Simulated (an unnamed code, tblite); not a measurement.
**CrCl hexadecafluorophthalocyanine (C₃₂ClCrF₁₆N₈): which spin state is lowest**

Is the quartet the ground state of CrCl hexadecafluorophthalocyanine (C₃₂ClCrF₁₆N₈)? Other spin states are computed and compared level by level.

Computed with the unnamed code, Gaussian basis. Level: as each input shows.

Levels to be run: doublet, relaxed (GFN1-xTB, GFN2-xTB, PBE0-D4/def2-SVP, PBE-D4/def2-SVP, r2SCAN-D4/def2-SVP, B97M-V/def2-SVP, r2SCAN0-D4/def2-SVP, HF/6-31G, B3LYP-D4/6-31G); the quartet's energies come from earlier runs.

## (1) The geometry

The geometry is that of the quartet, from an earlier relaxation (PBE-D4/def2-SVP).

58 atoms, charge 0, spin multiplicity 4.

Atoms are counted from 1 here; the program's logs count them from 0.

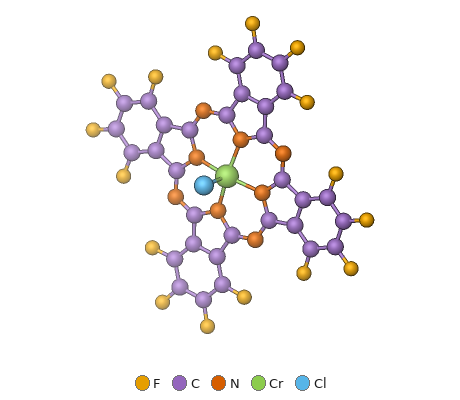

The structure; fluorine amber, carbon purple, nitrogen orange, chromium green, chlorine blue.

Formally the metal is d3. No spin-orbit coupling is included.

## (2) Relaxing the doublet

Contents of in.yaml:

```yaml
crystal:
  periodic: [false, false, false]
  atoms:
    - {symbol: F, position_ang: [-6.048508, 5.024196, -0.069744]}
    - {symbol: C, position_ang: [-5.356268, 3.885927, -0.059565]}
    - {symbol: C, position_ang: [-6.059750, 2.658986, -0.059769]}
    - {symbol: F, position_ang: [-7.391805, 2.681327, -0.070081]}
    - {symbol: C, position_ang: [-5.373579, 1.430289, -0.049462]}
    - {symbol: F, position_ang: [-6.071779, 0.298820, -0.051938]}
    - {symbol: C, position_ang: [-3.973389, 1.459515, -0.035096]}
    - {symbol: C, position_ang: [-3.267145, 2.691317, -0.034886]}
    - {symbol: C, position_ang: [-3.949237, 3.914496, -0.049047]}
    - {symbol: F, position_ang: [-3.325489, 5.088664, -0.051024]}
    - {symbol: C, position_ang: [-1.848798, 2.357318, -0.022886]}
    - {symbol: N, position_ang: [-0.886833, 3.266953, -0.019690]}
    - {symbol: C, position_ang: [0.402850, 2.967835, -0.023090]}
    - {symbol: N, position_ang: [0.978484, 1.708742, -0.023445]}
    - {symbol: C, position_ang: [2.355920, 1.847871, -0.023482]}
    - {symbol: N, position_ang: [3.265489, 0.885910, -0.020549]}
    - {symbol: C, position_ang: [2.966389, -0.403757, -0.023870]}
    - {symbol: N, position_ang: [1.707294, -0.979365, -0.024008]}
    - {symbol: C, position_ang: [1.846511, -2.356798, -0.024434]}
    - {symbol: N, position_ang: [0.884585, -3.266351, -0.021594]}
    - {symbol: C, position_ang: [-0.405098, -2.967244, -0.024671]}
    - {symbol: N, position_ang: [-0.980791, -1.708193, -0.024179]}
    - {symbol: C, position_ang: [-2.358223, -1.847428, -0.024110]}
    - {symbol: N, position_ang: [-3.267829, -0.885519, -0.020481]}
    - {symbol: C, position_ang: [-2.968689, 0.404183, -0.023251]}
    - {symbol: N, position_ang: [-1.709643, 0.979877, -0.023509]}
    - {symbol: C, position_ang: [-2.692149, -3.265792, -0.037356]}
    - {symbol: C, position_ang: [-3.915303, -3.947863, -0.052847]}
    - {symbol: F, position_ang: [-5.089467, -3.324101, -0.054924]}
    - {symbol: C, position_ang: [-3.886712, -5.354913, -0.064891]}
    - {symbol: F, position_ang: [-5.024967, -6.047146, -0.076410]}
    - {symbol: C, position_ang: [-2.659768, -6.058346, -0.065185]}
    - {symbol: F, position_ang: [-2.682023, -7.390379, -0.076943]}
    - {symbol: C, position_ang: [-1.431055, -5.372164, -0.053650]}
    - {symbol: F, position_ang: [-0.299596, -6.070404, -0.056586]}
    - {symbol: C, position_ang: [-1.460378, -3.972011, -0.037714]}
    - {symbol: C, position_ang: [3.264873, -2.690843, -0.037277]}
    - {symbol: C, position_ang: [3.946978, -3.913965, -0.053239]}
    - {symbol: F, position_ang: [3.323308, -5.088168, -0.056138]}
    - {symbol: C, position_ang: [5.354027, -3.885414, -0.064821]}
    - {symbol: F, position_ang: [6.046183, -5.023708, -0.076749]}
    - {symbol: C, position_ang: [6.057449, -2.658504, -0.064494]}
    - {symbol: F, position_ang: [7.389488, -2.680804, -0.075918]}
    - {symbol: C, position_ang: [5.371269, -1.429808, -0.052409]}
    - {symbol: F, position_ang: [6.069501, -0.298354, -0.054567]}
    - {symbol: C, position_ang: [3.971097, -1.459070, -0.036928]}
    - {symbol: C, position_ang: [2.690037, 3.266161, -0.035892]}
    - {symbol: C, position_ang: [3.913266, 3.948126, -0.050620]}
    - {symbol: F, position_ang: [5.087424, 3.324352, -0.053012]}
    - {symbol: C, position_ang: [3.884716, 5.355179, -0.061326]}
    - {symbol: F, position_ang: [5.023010, 6.047351, -0.071990]}
    - {symbol: C, position_ang: [2.657821, 6.058736, -0.061218]}
    - {symbol: F, position_ang: [2.680230, 7.390769, -0.071835]}
    - {symbol: C, position_ang: [1.429061, 5.372641, -0.050133]}
    - {symbol: F, position_ang: [0.297601, 6.070857, -0.052026]}
    - {symbol: C, position_ang: [1.458287, 3.972478, -0.035686]}
    - {symbol: Cr, position_ang: [-0.001202, 0.000268, 0.217686]}
    - {symbol: Cl, position_ang: [-0.001276, 0.000069, 2.405063]}
basis:
  gaussian: {orbitals: def2-SVP, fitting: {mean_field: def2-universal-jkfit}}
magnetization: {spin_polarized: true, initial_magnetization: 1}
hamiltonian: {xc: pbe, dispersion: d4}
scf: {lower_state_search: "off"}
output: {orbitals: {seedname: orbitals}}
relax: {f_tol: 0.03, max_steps: 70}
```

Run with:

```console
> dft run in.yaml --threads 4 --pin off --events-out ev --progress --plain --max-ram 41984MiB --backend cuda --devices 0, --max-vram 37GiB
```

Output:

```text
Functional definition: PBE
  name "PBE"
  cite "Perdew, Burke & Ernzerhof, Phys. Rev. Lett. 77, 3865 (1996) doi:10.1103/PhysRevLett.77.3865"
  parent pbe
  parameter kappa = 0.804
  parameter beta = 0.06672455060314922
  exchange = pbe_x(kappa = kappa, mu = beta*pi^2/3)
  correlation = pbe_c(beta = beta)
these checks for a lower state are left out or cut short: stability, starts, cluster_reference, orbital_swaps, neighbouring_geometries, increment
4640 factors; integrals over basis functions are off by at most 1.4e-1 eV
mean field evaluation 1: about -129281.9795 eV, gradient 1.2e2 eV
mean field evaluation 2: about -128276.4065 eV, gradient 3.9e2 eV
mean field evaluation 4: about -129227.8861 eV, gradient 1.1e2 eV
mean field evaluation 8: about -129340.7423 eV, gradient 7.6e0 eV
mean field evaluation 16: about -129342.0394 eV, gradient 6.7e-2 eV
mean field -129342.03904639 eV, -4753.2322637719 hartree, gradient 2.7e-6 eV, S^2 1.761228; 0 other end points of the search recorded, 0 dependent functions left out
the calculation of the forces begins
reference -129342.03912499 eV, -4753.2322666604 hartree; 217, 216 occupied and 616, 617 virtual orbitals, 4640 factors
relax step   1: F+E_penalty+E_count = -129345.52914061 eV  Δ(F+E_penalty+E_count) = +0.000e0 eV  max|allowed force component| = 2.994e-1 eV/Å  Δτ_max = 0.0000 Å  (127 SCF iters, accepted)
these checks for a lower state are left out or cut short: stability, starts, cluster_reference, orbital_swaps, neighbouring_geometries, increment
4640 factors; integrals over basis functions are off by at most 1.4e-1 eV
mean field evaluation 32: about -129342.0882 eV, gradient 1.1e0 eV
mean field -129342.04318159 eV, -4753.2324157379 hartree, gradient 6.0e-6 eV, S^2 1.761150; 0 other end points of the search recorded, 0 dependent functions left out
the calculation of the forces begins
reference -129342.04326018 eV, -4753.2324186259 hartree; 217, 216 occupied and 616, 617 virtual orbitals, 4640 factors
relax step   2: F+E_penalty+E_count = -129345.53703837 eV  Δ(F+E_penalty+E_count) = -7.898e-3 eV  max|allowed force component| = 1.590e-1 eV/Å  Δτ_max = 0.0131 Å  (34 SCF iters, accepted)
these checks for a lower state are left out or cut short: stability, starts, cluster_reference, orbital_swaps, neighbouring_geometries, increment
4640 factors; integrals over basis functions are off by at most 1.4e-1 eV
mean field -129342.04222390 eV, -4753.2323805433 hartree, gradient 5.8e-6 eV, S^2 1.761159; 0 other end points of the search recorded, 0 dependent functions left out
the calculation of the forces begins
reference -129342.04230247 eV, -4753.2323834305 hartree; 217, 216 occupied and 616, 617 virtual orbitals, 4640 factors
relax step   3: F+E_penalty+E_count = -129345.53931439 eV  Δ(F+E_penalty+E_count) = -2.276e-3 eV  max|allowed force component| = 3.380e-2 eV/Å  Δτ_max = 0.0117 Å  (42 SCF iters, accepted)
these checks for a lower state are left out or cut short: stability, starts, cluster_reference, orbital_swaps, neighbouring_geometries, increment
4640 factors; integrals over basis functions are off by at most 1.4e-1 eV
mean field -129342.04320098 eV, -4753.2324164503 hartree, gradient 2.2e-6 eV, S^2 1.761207; 0 other end points of the search recorded, 0 dependent functions left out
the calculation of the forces begins
reference -129342.04327956 eV, -4753.2324193381 hartree; 217, 216 occupied and 616, 617 virtual orbitals, 4640 factors
relax step   4: F+E_penalty+E_count = -129345.53960702 eV  Δ(F+E_penalty+E_count) = -2.926e-4 eV  max|allowed force component| = 1.164e-2 eV/Å  Δτ_max = 0.0077 Å  (33 SCF iters, accepted)
these checks for a lower state are left out or cut short: stability, starts, cluster_reference, orbital_swaps, neighbouring_geometries, increment
4640 factors; integrals over basis functions are off by at most 1.4e-1 eV
mean field -129342.04350248 eV, -4753.2324275302 hartree, gradient 1.9e-6 eV, S^2 1.761215; 0 other end points of the search recorded, 0 dependent functions left out
the calculation of the forces begins
reference -129342.04358107 eV, -4753.2324304184 hartree; 217, 216 occupied and 616, 617 virtual orbitals, 4640 factors
relax step   5: F+E_penalty+E_count = -129345.53972936 eV  Δ(F+E_penalty+E_count) = -1.223e-4 eV  max|allowed force component| = 4.995e-3 eV/Å  Δτ_max = 0.0057 Å  (32 SCF iters, accepted)
these checks for a lower state are left out or cut short: stability, starts, cluster_reference, orbital_swaps, neighbouring_geometries, increment
4640 factors; integrals over basis functions are off by at most 1.4e-1 eV
mean field evaluation 64: about -129342.0442 eV, gradient 5.5e-6 eV
mean field -129342.04424701 eV, -4753.2324548910 hartree, gradient 5.5e-6 eV, S^2 1.761220; 0 other end points of the search recorded, 0 dependent functions left out
the calculation of the forces begins
reference -129342.04432566 eV, -4753.2324577815 hartree; 217, 216 occupied and 616, 617 virtual orbitals, 4640 factors
relax step   6: F+E_penalty+E_count = -129345.53992747 eV  Δ(F+E_penalty+E_count) = -1.981e-4 eV  max|allowed force component| = 1.172e-2 eV/Å  Δτ_max = 0.0205 Å  (37 SCF iters, accepted)
Total energy: -129345.54000613 eV, -4753.3609216693 hartree
Atom 0 at    -6.045603     5.016647    -0.110791 Å, force     0.001339    -0.001242     0.000042 eV/Å
Atom 1 at    -5.351795     3.879537    -0.083815 Å, force    -0.002307    -0.000292    -0.000585 eV/Å
Atom 2 at    -6.054617     2.651605    -0.074090 Å, force     0.000497     0.001523    -0.000551 eV/Å
Atom 3 at    -7.386721     2.673166    -0.091990 Å, force    -0.000180    -0.000620     0.000090 eV/Å
Atom 4 at    -5.367436     1.424217    -0.046216 Å, force     0.002000     0.000838    -0.001162 eV/Å
Atom 5 at    -6.063824     0.291581    -0.039945 Å, force    -0.000698     0.000109     0.000256 eV/Å
Atom 6 at    -3.966928     1.455844    -0.023531 Å, force    -0.001630    -0.000525     0.003697 eV/Å
Atom 7 at    -3.261782     2.687416    -0.034035 Å, force    -0.001826     0.003247     0.003026 eV/Å
Atom 8 at    -3.945336     3.910106    -0.065518 Å, force     0.002102    -0.002086    -0.001016 eV/Å
Atom 9 at    -3.322403     5.084835    -0.077778 Å, force     0.000066     0.000151    -0.000117 eV/Å
Atom 10 at    -1.845349     2.355906    -0.008807 Å, force     0.003844    -0.002081    -0.004669 eV/Å
Atom 11 at    -0.886579     3.265970    -0.012473 Å, force    -0.001047     0.003734     0.002323 eV/Å
Atom 12 at     0.400579     2.964854    -0.009048 Å, force    -0.002208    -0.003809    -0.004641 eV/Å
Atom 13 at     0.971977     1.698889     0.011871 Å, force    -0.002448    -0.000440     0.001039 eV/Å
Atom 14 at     2.352023     1.843574     0.005409 Å, force     0.002793    -0.002811    -0.002756 eV/Å
Atom 15 at     3.263060     0.885258     0.009686 Å, force    -0.001304    -0.000362     0.002121 eV/Å
Atom 16 at     2.960899    -0.402010     0.004533 Å, force     0.000972     0.003864    -0.002723 eV/Å
Atom 17 at     1.696794    -0.974273     0.010764 Å, force    -0.002216    -0.000839     0.001011 eV/Å
Atom 18 at     1.843156    -2.355461    -0.011233 Å, force    -0.003960     0.002069    -0.004652 eV/Å
Atom 19 at     0.884388    -3.265526    -0.015310 Å, force     0.001019    -0.003754     0.002284 eV/Å
Atom 20 at    -0.402769    -2.964417    -0.011260 Å, force     0.002269     0.003918    -0.004635 eV/Å
Atom 21 at    -0.974157    -1.698462     0.010835 Å, force     0.002428     0.000371     0.001013 eV/Å
Atom 22 at    -2.354204    -1.843139     0.004639 Å, force    -0.002795     0.002752    -0.002694 eV/Å
Atom 23 at    -3.265244    -0.884832     0.009978 Å, force     0.001293     0.000374     0.002115 eV/Å
Atom 24 at    -2.963092     0.402442     0.005780 Å, force    -0.000984    -0.003744    -0.002764 eV/Å
Atom 25 at    -1.698989     0.974702     0.012033 Å, force     0.002398     0.000766     0.001049 eV/Å
Atom 26 at    -2.688429    -3.259316    -0.026018 Å, force    -0.001687    -0.000329     0.003651 eV/Å
Atom 27 at    -3.913097    -3.939452    -0.049266 Å, force     0.002125     0.000325    -0.001123 eV/Å
Atom 28 at    -5.086249    -3.313729    -0.042296 Å, force    -0.000456    -0.000505     0.000275 eV/Å
Atom 29 at    -3.886152    -5.345828    -0.078517 Å, force     0.001235    -0.001046    -0.000553 eV/Å
Atom 30 at    -5.024915    -6.037319    -0.097004 Å, force    -0.000533     0.000382     0.000102 eV/Å
Atom 31 at    -2.659311    -6.050543    -0.089036 Å, force    -0.002210    -0.000877    -0.000569 eV/Å
Atom 32 at    -2.683695    -7.382354    -0.117305 Å, force     0.000542     0.001694     0.000024 eV/Å
Atom 33 at    -1.430045    -5.366480    -0.070186 Å, force     0.000859     0.002861    -0.001026 eV/Å
Atom 34 at    -0.299022    -6.065625    -0.083248 Å, force     0.000060    -0.000091    -0.000097 eV/Å
Atom 35 at    -1.457746    -3.965995    -0.037336 Å, force     0.000053    -0.003746     0.003029 eV/Å
Atom 36 at     3.259577    -2.686950    -0.037221 Å, force     0.001874    -0.003193     0.003021 eV/Å
Atom 37 at     3.943120    -3.909614    -0.069938 Å, force    -0.002207     0.002091    -0.001012 eV/Å
Atom 38 at     3.320176    -5.084329    -0.082923 Å, force    -0.000037    -0.000182    -0.000102 eV/Å
Atom 39 at     5.349569    -3.879027    -0.088721 Å, force     0.002397     0.000347    -0.000579 eV/Å
Atom 40 at     6.043377    -5.016109    -0.116855 Å, force    -0.001361     0.001207     0.000030 eV/Å
Atom 41 at     6.052393    -2.651100    -0.078276 Å, force    -0.000536    -0.001632    -0.000550 eV/Å
Atom 42 at     7.384489    -2.672654    -0.096686 Å, force     0.000285     0.000647     0.000087 eV/Å
Atom 43 at     5.365225    -1.423738    -0.049172 Å, force    -0.002067    -0.000712    -0.001146 eV/Å
Atom 44 at     6.061612    -0.291103    -0.042272 Å, force     0.000693    -0.000165     0.000282 eV/Å
Atom 45 at     3.964724    -1.455385    -0.025987 Å, force     0.001646     0.000457     0.003688 eV/Å
Atom 46 at     2.686240     3.259776    -0.024194 Å, force     0.001594     0.000294     0.003683 eV/Å
Atom 47 at     3.910898     3.939938    -0.047207 Å, force    -0.002109    -0.000338    -0.001149 eV/Å
Atom 48 at     5.084054     3.314212    -0.041014 Å, force     0.000433     0.000533     0.000245 eV/Å
Atom 49 at     3.883939     5.346337    -0.075349 Å, force    -0.001236     0.000997    -0.000542 eV/Å
Atom 50 at     5.022692     6.037850    -0.093581 Å, force     0.000552    -0.000381     0.000094 eV/Å
Atom 51 at     2.657091     6.051049    -0.085001 Å, force     0.002137     0.000913    -0.000575 eV/Å
Atom 52 at     2.681450     7.382883    -0.112247 Å, force    -0.000499    -0.001728     0.000053 eV/Å
Atom 53 at     1.427833     5.366965    -0.066357 Å, force    -0.000787    -0.002840    -0.000999 eV/Å
Atom 54 at     0.296807     6.066119    -0.078557 Å, force    -0.000120     0.000094    -0.000123 eV/Å
Atom 55 at     1.455548     3.966455    -0.034619 Å, force    -0.000058     0.003823     0.002997 eV/Å
Atom 56 at    -0.001056     0.000116     0.264308 Å, force    -0.000007     0.000018     0.011718 eV/Å
Atom 57 at    -0.000749    -0.000676     2.434496 Å, force     0.000006    -0.000030    -0.009936 eV/Å
Dipole moment:    -0.000052     0.000136    -0.365186 e Å
Checks for a lower state left out: stability, starts, cluster_reference, orbital_swaps, neighbouring_geometries, increment
```

Run time: 93 s. Hardware: 1 × H100 (card shared with other runs) with 4 threads of AMD EPYC 7R13, shared host; peak host memory 1.6 GiB.

The steps of the relaxation:

```csv
step,energy from step 1 (eV),largest force component (eV/Å)
1,0.0000,0.2994
2,-0.0079,0.1590
3,-0.0102,0.0338
4,-0.0105,0.0116
5,-0.0106,0.0050
6,-0.0108,0.0117
```

The force was under the threshold of 0.03 eV/Å already at step 4, but the program went on to step 6.

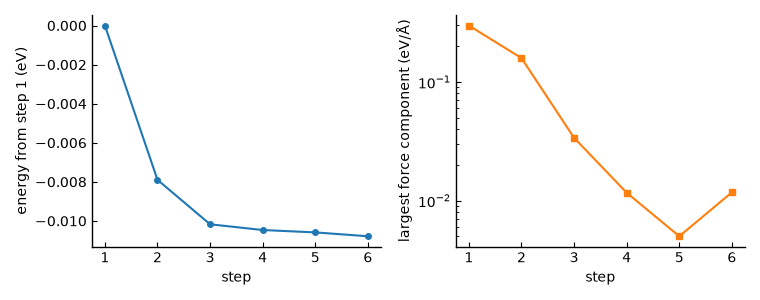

Energy and force, step by step.

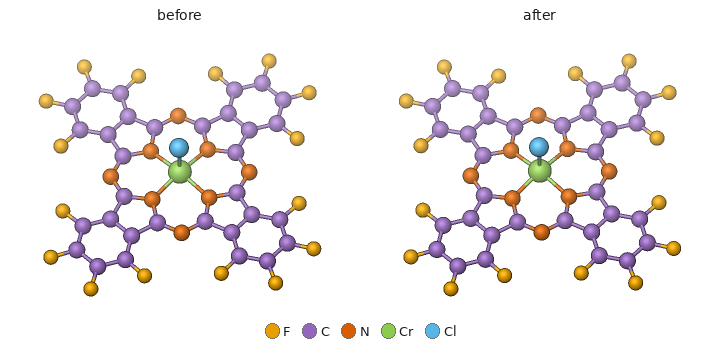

Before and after, at one scale.

Close pairs (by a distance rule), those that changed most:

```csv
bond,before (Å),after (Å),change (Å)
Cr57–Cl58,2.187,2.170,-0.017
N18–Cr57,1.984,1.974,-0.010
N22–Cr57,1.984,1.974,-0.010
N14–Cr57,1.984,1.974,-0.010
N26–Cr57,1.984,1.974,-0.010
C21–N22,1.384,1.389,+0.005
C13–N14,1.384,1.389,+0.005
N18–C19,1.384,1.389,+0.005
```

## (3) Doublet, GFN1-xTB

Tight binding, by tblite at 300 K electronic temperature and without a spin-polarisation term:

```python
tblite.interface.Calculator('GFN1-xTB', numbers, positions, charge=0, uhf=1).singlepoint()
```

Energy -4941.2300 eV; 0.58 s.

## (4) Doublet, GFN2-xTB

Tight binding, by tblite at 300 K electronic temperature and without a spin-polarisation term:

```python
tblite.interface.Calculator('GFN2-xTB', numbers, positions, charge=0, uhf=1).singlepoint()
```

Energy -4745.8613 eV; 0.94 s.

[end of part 1 of 2]
